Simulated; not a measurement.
**Run report: C$_{2}$H$_{4}$FGeNO, single-point calculation**

System: C$_{2}$H$_{4}$FGeNO, SMILES C[O][GeH]([F])[C]#N.
Method: RKS r2SCAN/def2-mTZVPP.

Some settings of this run were made unusual or wrong on purpose. The geometry comes from this level: PBE0-D4/def2-TZVP.

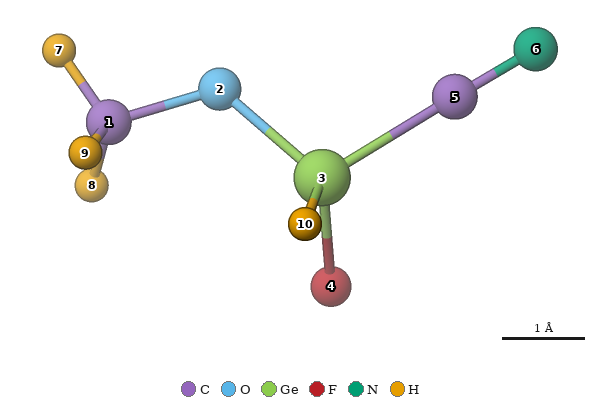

*The structure (ball-and-stick view, seen at a tilt; atoms are numbered from 1 in the order of the input). Sticks mark near contacts.*

Bond lengths as drawn: C–Ge 1.91 Å, C–H 1.09 to 1.10 Å, C–N 1.15 Å, C–O 1.42 Å, F–Ge 1.73 Å, Ge–H 1.53 Å and Ge–O 1.74 Å.

### Input file
```yaml
crystal:
  periodic: [false, false, false]
  atoms:
    - {symbol: C, position_ang: [0.376774, -1.730111, 0.231611]}
    - {symbol: O, position_ang: [-0.094659, -0.465586, 0.666900]}
    - {symbol: Ge, position_ang: [-0.044433, 0.903699, -0.410288]}
    - {symbol: F, position_ang: [-1.168618, 0.655849, -1.696358]}
    - {symbol: C, position_ang: [-0.720659, 2.364749, 0.620470]}
    - {symbol: N, position_ang: [-1.087511, 3.271513, 1.225906]}
    - {symbol: H, position_ang: [0.403903, -2.383496, 1.104182]}
    - {symbol: H, position_ang: [-0.291358, -2.167830, -0.515679]}
    - {symbol: H, position_ang: [1.388642, -1.670473, -0.186312]}
    - {symbol: H, position_ang: [1.321017, 1.170587, -1.037531]}
basis:
  gaussian: {orbitals: def2-mTZVPP, final_grid: {core_spheres: 1, valence_spheres: 1, degree: 5}}
hamiltonian: {xc: {name: r2SCAN}}
```

Launch command:
```bash
dft run in.yaml --threads 4 --pin off --events-out ev --progress --plain --max-ram 10444MiB
```

### The program's output
```
Functional definition: r2SCAN
  name "r2SCAN"
  cite "Furness, Kaplan, Ning, Perdew & Sun, J. Phys. Chem. Lett. 11, 8208 (2020) doi:10.1021/acs.jpclett.0c02405"
  cite "Furness, Kaplan, Ning, Perdew & Sun, J. Phys. Chem. Lett. 11, 9248 (2020) doi:10.1021/acs.jpclett.0c03077"
  parent r2scan
  parameter k0 = 0.174
  parameter k1 = 0.065
  parameter a1 = 4.9479
  exchange = r2scan_x(k0 = k0, k1 = k1, a1 = a1)
  correlation = r2scan_c
1400 factors; their error is unknown
mean field evaluation 1: about -64898.8889 eV, gradient 8.1e1 eV
mean field evaluation 2: about -64853.4692 eV, gradient 1.7e2 eV
mean field evaluation 4: about -64909.9449 eV, gradient 1.9e1 eV
mean field evaluation 8: about -64910.6576 eV, gradient 2.1e-1 eV
mean field evaluation 16: about -64903.3184 eV, gradient 6.3e-1 eV
mean field -64903.32147574 eV, -2385.1530711819 hartree, gradient 6.0e-5 eV, S^2 0.000000; 0 other end points of the search recorded, 0 dependent functions left out
reference -64903.32153270 eV, -2385.1530732754 hartree; 36, 36 occupied and 130, 130 virtual orbitals, 1400 factors
Total energy: -64903.32153270 eV, -2385.1530732754 hartree
```

### Outcome

- outcome: converged
- total energy: −64903.3215 eV
- SCF solution under orbital rotations: stable
- hardware: 4 threads of Intel Xeon @ 2.80GHz, 23 GiB of memory available, shared host
- wall time: 2.8 s (CPU time 8.8 s)
- peak memory: 0.37 GiB

### Diagnosis

A setting was made wrong on purpose: grid. The run converged all the same; its numbers are those of the faulty input and shouldn't be used.
